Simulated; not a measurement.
Input of the run:

```
crystal:
  lattice:
    - [2.5197984277, 0.0, 0.0]
    - [-1.2598992139, 2.1822094508, 0.0]
    - [0.0, 0.0, 31.4705095719]
  atoms:
    - { symbol: Cu, position: [0.3333333333, 0.6666666667, 0.2383183527] }
    - { symbol: Cu, position: [0.0, 0.0, 0.3037387645] }
    - { symbol: Cu, position: [0.6666666667, 0.3333333333, 0.3691591764] }
    - { symbol: Cu, position: [0.0, 0.0, 0.4345795882] }
    - { symbol: Cu, position: [0.3333333333, 0.6666666667, 0.5] }
    - { symbol: Cu, position: [0.0, 0.0, 0.5654204118] }
    - { symbol: Cu, position: [0.6666666667, 0.3333333333, 0.6308408236] }
    - { symbol: Cu, position: [0.0, 0.0, 0.6962612355] }
    - { symbol: Cu, position: [0.3333333333, 0.6666666667, 0.7616816473] }
basis:
  ecutwfc: 420
kpoints:
  mp_grid: { grid: [15, 15, 1] }
hamiltonian:
  xc: pbesol
scf:
  occupations: { method: gaussian, width: 0.1 }
output:
  forces: true
  eigenvalues: true
  write_density: true
  write_potential: true
  elf: true
  volumetric_format: npy
relax:
  adjacent_minimum: "off"
  f_tol: 0.02
  max_steps: 60
efield:
  axis: 3
  dipole_correction: true
  ramp_width: 0.04
```

Run as:
```bash
dft run input.yaml --threads 2 --pin off --max-ram 5120MiB --backend cpu --events-out ev --progress --plain --runs-dir out
```

What does the potential across the slab give for the work function?

The work function is 4.93 eV, the same on both faces. The two vacuum levels agree, so the slab has no net dipole along its normal. The outermost atoms are 16.4 Å apart, which leaves 15.0 Å of vacuum in a cell 31.5 Å high.

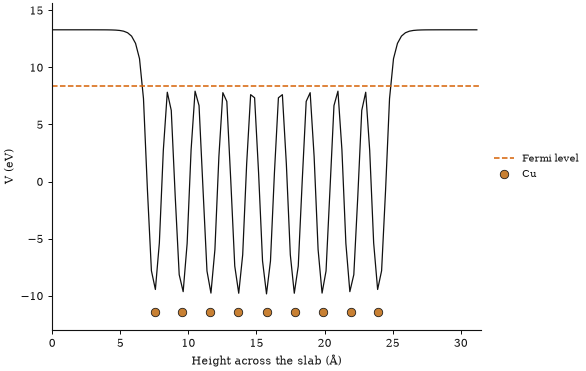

Plane-averaged electrostatic potential energy of an electron across the slab; circles at the bottom mark the heights of the atoms (positions after relaxation).

Time and hardware: the PBEsol relaxation behind this (9 atoms in its input) took 3.2 min on 2 threads of Intel Xeon at 2.5 GHz (Skylake/Cascade Lake), with a peak memory of 0.74 GiB. The host was shared, and the program was a development build.
